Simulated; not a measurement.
# Which axis? Three views of ZnO

ZnO in the hexagonal space group P6₃mc, a = 3.279 Å and c = 5.293 Å. This is the relaxed structure, by PBE.

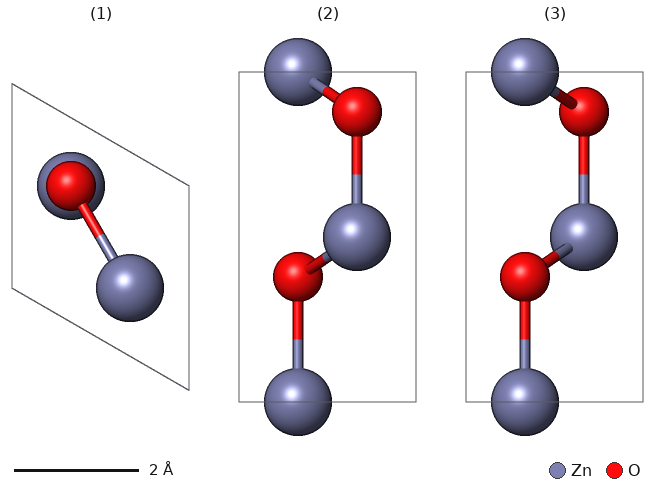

## Questions

1. Which panel looks down c?

## Answers

1. Panel (1). Down c the outline of a hexagonal cell is a rhombus with angles of 60° and 120°, 3.28 Å on a side. The other two show rectangles of 2.84 by 5.29 Å, since a and b make an angle of 120° and so one of them is seen foreshortened.

Atoms that lie behind one another merge in such a view: the 5 balls drawn show at 5 places down a, 5 places down b and 2 places down c.

Measured cost: 22 s on 2 threads of Arm Neoverse V1, shared host (cell relaxation, PBE, ZnO, 4 atoms, k-mesh 10×10×6, cutoff 520 eV).
